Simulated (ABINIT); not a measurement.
## Optical-spectrum calculation, with input and output: BePd (part 1 of 2)

The run: optical-spectrum calculation of BePd (Pm-3m, 2 atoms in the cell). Method and program: Kohn-Sham DFT of a periodic cell, PBEsol, PseudoDojo NC SR PBEsol v0.4.1 standard, no spin polarisation (ABINIT 10.8.3).

The structure derives from an entry of the Crystallography Open Database.

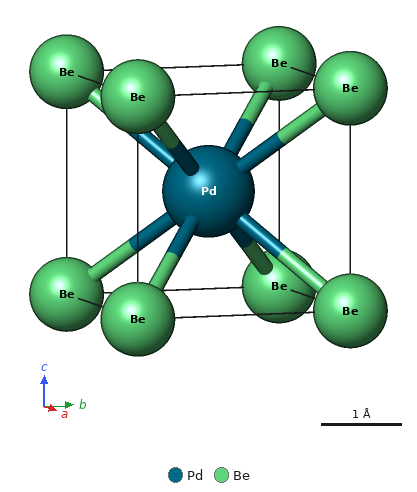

The input geometry (ball-and-stick view of the cell of the calculation, seen slightly off an axis). An atom can appear more than once, as a periodic image. Near neighbours in the periodic cell (some may lie outside the picture): Pd has 8 Be at 2.44 Å; Be has 8 Pd at 2.44 Å.

The input
```
# Datasets
ndtset 3

# Pseudopotentials
pp_dirpath "./"
pseudos "Pd.upf, Be.upf"

# Structure
acell 3*1.0 Angstrom
rprim
     2.8130000000     0.0000000000     0.0000000000
     0.0000000000     2.8130000000     0.0000000000
     0.0000000000     0.0000000000     2.8130000000
ntypat 2
znucl 46 4
natom 2
typat 1 2
xred
            1/2            1/2            1/2
            0.0            0.0            0.0

# Plane-wave basis
ecut 38.0

# k points
ngkpt 16 16 16
nshiftk 1
shiftk 0.5 0.5 0.5
istwfk *1

# Exchange and correlation
ixc -116133

# Bands and occupations
occopt 6
tsmear 0.1 eV

# SCF cycle
nstep 80

# Output
iomode 3
prteig 0
prtebands 0

# Dataset 1: ground state
nband1 15
tolvrs1 1.0e-12
prtden1 1
prtwf1 0
kptopt1 1

# Dataset 2: empty bands at fixed density
iscf2 -3
getden2 1
nband2 23
nbdbuf2 4
tolwfr2 1.0e-12
nstep2 120
prtden2 0
kptopt2 1

# Dataset 3: wave functions and velocity matrix elements in the full zone
optdriver3 8
wfk_task3 "wfk_optics_fullbz"
getwfk3 2
nband3 19
kptopt3 1
prtevk3 1
inclvkb3 2
```

File optic.abi
```
&FILES
 ddkfile_1 = 'runo_DS3_1_EVK.nc',
 ddkfile_2 = 'runo_DS3_2_EVK.nc',
 ddkfile_3 = 'runo_DS3_3_EVK.nc',
 wfkfile = 'runo_DS3_WFK.nc'
/
&PARAMETERS
 broadening = 0.007350,
 domega = 0.002,
 maxomega = 0.8,
 scissor = 0.000000,
 tolerance = 0.002
/
&COMPUTATIONS
 num_lin_comp = 1,
 lin_comp = 11,
 num_nonlin_comp = 0
/
```

Run on 1 thread of Arm Neoverse V1, 24 GiB of memory available, shared host.

Launch command:
```bash
abinit run.abi > log 2>&1
optic optic.abi > optic.log 2>&1
```

Log
```
.Version 10.8.3 of ABINIT
 DATASET    1 : space group Pm -3 m (#221); Bravais cP (primitive cubic)
================================================================================
 Values of the parameters that define the memory need for DATASET  1.
     intxc =       0    ionmov =       0      iscf =       7    lmnmax =       6
     lnmax =       6     mgfft =      30  mpssoang =       3    mqgrid =    3001
     natom =       2  nloc_mem =       1    nspden =       1   nspinor =       1
    nsppol =       1      nsym =      48    n1xccc =    2501    ntypat =       2
    occopt =       6   xclevel =       2
       mpw =        1722          nfft =       27000          nkpt =         120
================================================================================
================================================================================

 DATASET    2 : space group Pm -3 m (#221); Bravais cP (primitive cubic)
================================================================================
 Values of the parameters that define the memory need for DATASET  2.
     intxc =       0    ionmov =       0      iscf =      -3    lmnmax =       6
     lnmax =       6     mgfft =      30  mpssoang =       3    mqgrid =    3001
     natom =       2  nloc_mem =       1    nspden =       1   nspinor =       1
    nsppol =       1      nsym =      48    n1xccc =    2501    ntypat =       2
    occopt =       6   xclevel =       2
       mpw =        1722          nfft =       27000          nkpt =         120
================================================================================
================================================================================

 DATASET    3 : space group Pm -3 m (#221); Bravais cP (primitive cubic)
================================================================================
 Values of the parameters that define the memory need for DATASET  3.
     intxc =       0    ionmov =       0      iscf =       7    lmnmax =       6
     lnmax =       6     mgfft =      30  mpssoang =       3    mqgrid =    3001
     natom =       2  nloc_mem =       1    nspden =       1   nspinor =       1
    nsppol =       1      nsym =      48    n1xccc =    2501    ntypat =       2
    occopt =       6   xclevel =       2
       mpw =        1722          nfft =       27000          nkpt =         120
================================================================================
================================================================================

--------------------------------------------------------------------------------
------------- Echo of variables that govern the present computation ------------
--------------------------------------------------------------------------------
 -outvars: echo values of preprocessed input variables --------
            acell      1.8897261259E+00  1.8897261259E+00  1.8897261259E+00 Bohr
              amu      1.06420000E+02  9.01218200E+00
             ecut      3.80000000E+01 Hartree
           getden1          0
           getden2          1
           getden3          0
           getwfk1          0
           getwfk2          0
           getwfk3          2
             iscf1          7
             iscf2         -3
             iscf3          7
              ixc     -116133
           jdtset        1    2    3
                       outvar_i_n : Printing only first  50 k-points.
         kptrlatt       16    0    0      0   16    0      0    0   16
          kptrlen      8.50527935E+01
            natom           2
            nband1         15
            nband2         23
            nband3         19
           nbdbuf1          0
           nbdbuf2          4
           nbdbuf3          0
           ndtset           3
            ngfft          30      30      30
             nkpt         120
            nstep1         80
            nstep2        120
            nstep3         80
             nsym          48
           ntypat           2
                       prtocc : prtvol=0, do not print more k-points.
                       prtocc : prtvol=0, do not print more k-points.
                       prtocc : prtvol=0, do not print more k-points.
           occopt           6
        optdriver1          0
        optdriver2          0
        optdriver3          8
           prtden1          1
           prtden2          0
           prtden3          1
        prtebands           0
           prteig           0
           prtevk1          0
           prtevk2          0
           prtevk3          1
            prtwf1          0
            prtwf2          1
            prtwf3          1
            rprim      2.8130000000E+00  0.0000000000E+00  0.0000000000E+00
                       0.0000000000E+00  2.8130000000E+00  0.0000000000E+00
                       0.0000000000E+00  0.0000000000E+00  2.8130000000E+00
           shiftk      5.00000000E-01  5.00000000E-01  5.00000000E-01
          spgroup         221
           tolvrs1     1.00000000E-12
           tolvrs2     0.00000000E+00
           tolvrs3     0.00000000E+00
           tolwfr1     0.00000000E+00
           tolwfr2     1.00000000E-12
           tolwfr3     0.00000000E+00
           tsmear      3.67493222E-03 Hartree
            typat      1  2
         wfk_task1          0
         wfk_task2          0
         wfk_task3          7
                       outvars : Printing only first  50 k-points.
           xangst      1.4065000000E+00  1.4065000000E+00  1.4065000000E+00
                       0.0000000000E+00  0.0000000000E+00  0.0000000000E+00
            xcart      2.6578997961E+00  2.6578997961E+00  2.6578997961E+00
                       0.0000000000E+00  0.0000000000E+00  0.0000000000E+00
             xred      5.0000000000E-01  5.0000000000E-01  5.0000000000E-01
                       0.0000000000E+00  0.0000000000E+00  0.0000000000E+00
            znucl       46.00000    4.00000

================================================================================

 chkinp: Checking input parameters for consistency, jdtset=   1.

 chkinp: Checking input parameters for consistency, jdtset=   2.

 chkinp: Checking input parameters for consistency, jdtset=   3.

================================================================================
== DATASET  1 ==================================================================

--- !DatasetInfo
iteration_state: {dtset: 1, }
dimensions: {natom: 2, nkpt: 120, mband: 15, nsppol: 1, nspinor: 1, nspden: 1, mpw: 1722, }
cutoff_energies: {ecut:  38.0, pawecutdg:  -1.0, }
electrons: {nelect:   2.20000000E+01, charge:   0.00000000E+00, occopt:   6.00000000E+00, tsmear:   3.67493222E-03, }
meta: {optdriver: 0, ionmov: 0, optcell: 0, iscf: 7, paral_kgb: 0, }
...

 Real(R)+Recip(G) space primitive vectors, cartesian coordinates (Bohr,Bohr^-1):
 R(1)=  5.3157996  0.0000000  0.0000000  G(1)=  0.1881185  0.0000000  0.0000000
 R(2)=  0.0000000  5.3157996  0.0000000  G(2)=  0.0000000  0.1881185  0.0000000
 R(3)=  0.0000000  0.0000000  5.3157996  G(3)=  0.0000000  0.0000000  0.1881185
 Unit cell volume ucvol=  1.5021240E+02 bohr^3
 Angles (23,13,12)=  9.00000000E+01  9.00000000E+01  9.00000000E+01 degrees

 getcut: wavevector=  0.0000  0.0000  0.0000  ngfft=  30  30  30
         ecut(hartree)=     38.000   => boxcut(ratio)=   2.03374

--- Pseudopotential description ------------------------------------------------
- pspini: atom type   1  psp file is ./Pd.upf
  46.00000  18.00000  180301                  znucl, zion, pspdat
12 -116133 2 -1 1238                          pspcod,pspxc,lmax,lloc,mmax
     nproj     2     2     2

- pspini: atom type   2  psp file is ./Be.upf
   4.00000   4.00000  180301                  znucl, zion, pspdat
12 -116133 1 -1 1358                          pspcod,pspxc,lmax,lloc,mmax
     nproj     2     2     0

   6.60781517E+02                                ecore*ucvol(ha*bohr**3)
--------------------------------------------------------------------------------

================================================================================

--- !BeginCycle
iteration_state: {dtset: 1, }
solver: {iscf: 7, nstep: 80, nline: 4, wfoptalg: 0, }
tolerances: {tolvrs: 1.00E-12, }
...

     iter   Etot(hartree)      deltaE(h)  residm     vres2
 ETOT  1  -148.32356644877    -1.483E+02 1.739E-01 1.242E+03
 ETOT  2  -148.04743514057     2.761E-01 2.301E-02 2.338E+03
 ETOT  3  -148.78675800331    -7.393E-01 1.064E-02 1.455E+01
 ETOT  4  -148.78970572426    -2.948E-03 1.418E-03 2.573E+00
 ETOT  5  -148.79028942285    -5.837E-04 1.890E-04 9.036E-02
 ETOT  6  -148.79031461394    -2.519E-05 8.935E-05 2.289E-03
 ETOT  7  -148.79031508530    -4.714E-07 3.385E-05 1.083E-05
 ETOT  8  -148.79031508847    -3.165E-09 1.688E-05 2.089E-08
 ETOT  9  -148.79031508847    -6.338E-12 4.219E-05 1.666E-09
 ETOT 10  -148.79031508847    -2.842E-14 8.419E-06 1.148E-12
 ETOT 11  -148.79031508848    -2.416E-12 4.640E-05 1.316E-15

 At SCF step   11       vres2   =  1.32E-15 < tolvrs=  1.00E-12 =>converged.

 Cartesian components of stress tensor (hartree/bohr^3)
  sigma(1 1)=  1.27441358E-04  sigma(3 2)=  0.00000000E+00
  sigma(2 2)=  1.27441358E-04  sigma(3 1)=  0.00000000E+00
  sigma(3 3)=  1.27441358E-04  sigma(2 1)=  0.00000000E+00
```

The ABINIT run behind this (2 atoms in its input) needed 4.7 min (wall time) on one thread of Arm Neoverse V1. The machine was shared with other jobs, which can slow a run.
